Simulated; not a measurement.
**Single-point calculation of C2H3BS**

The run: single-point calculation of C2H3BS, SMILES B#CSC. Method and program: RKS PBE-D4/def2-TZVPP.

The geometry is a minimum found at another level. The geometry comes from this level: PBE0-D4/def2-TZVP.

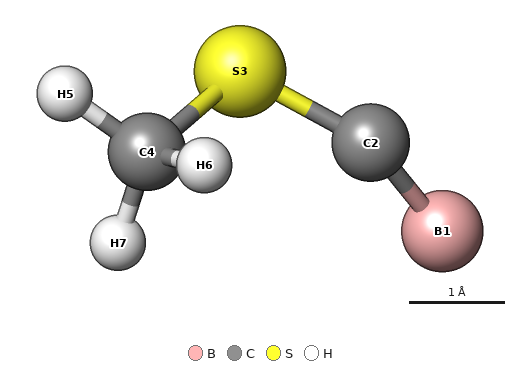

*The structure (ball-and-stick view, seen at a tilt; atoms are numbered from 1 in the order of the input).*

Input file
```yaml
crystal:
  periodic: [false, false, false]
  atoms:
    - {symbol: B, position_ang: [0.625238, -2.502735, 1.343816]}
    - {symbol: C, position_ang: [0.770898, -1.072046, 1.123338]}
    - {symbol: S, position_ang: [1.134151, 0.034262, 0.048349]}
    - {symbol: C, position_ang: [-0.412491, 0.780208, -0.541092]}
    - {symbol: H, position_ang: [-0.157135, 1.653870, -1.142461]}
    - {symbol: H, position_ang: [-1.021421, 1.063438, 0.315591]}
    - {symbol: H, position_ang: [-0.939241, 0.043002, -1.147541]}
basis:
  gaussian: {orbitals: def2-TZVPP}
hamiltonian: {xc: pbe, dispersion: d4}
```

Machine: 2 threads of Intel Xeon, 31 GiB of memory available, shared host.

Run as:
```bash
dft run in.yaml --threads 2 --pin off --events-out ev --progress --plain --max-ram 4352MiB
```

What the program printed
```
Functional definition: PBE
  name "PBE"
  cite "Perdew, Burke & Ernzerhof, Phys. Rev. Lett. 77, 3865 (1996) doi:10.1103/PhysRevLett.77.3865"
  parent pbe
  parameter kappa = 0.804
  parameter beta = 0.06672455060314922
  exchange = pbe_x(kappa = kappa, mu = beta*pi^2/3)
  correlation = pbe_c(beta = beta)
990 factors; their error is unknown
mean field evaluation 1: about -13604.2120 eV, gradient 8.5e1 eV
mean field evaluation 2: about -13537.1225 eV, gradient 1.6e2 eV
mean field evaluation 4: about -13602.9256 eV, gradient 6.0e1 eV
mean field evaluation 8: about -13621.5982 eV, gradient 8.0e0 eV
mean field evaluation 16: about -13621.9201 eV, gradient 9.3e-3 eV
mean field evaluation 32: about -13621.6658 eV, gradient 3.5e0 eV
mean field -13621.92009318 eV, -500.5963301555 hartree, gradient 3.1e-5 eV, S^2 0.000000; 2 other end points of the search recorded, 0 dependent functions left out
reference -13621.92013202 eV, -500.5963315828 hartree; 18, 18 occupied and 159, 159 virtual orbitals, 990 factors
Total energy: -13622.07096617 eV, -500.6018746356 hartree
```

Summary

- outcome: converged
- total energy: −13622.0710 eV
- mean-field energy: −13621.9201 eV
- dispersion energy: −0.1508 eV
- SCF solution under orbital rotations: stable
- wall time: 1.7 s (CPU time 3.1 s)
- peak memory: 0.21 GiB
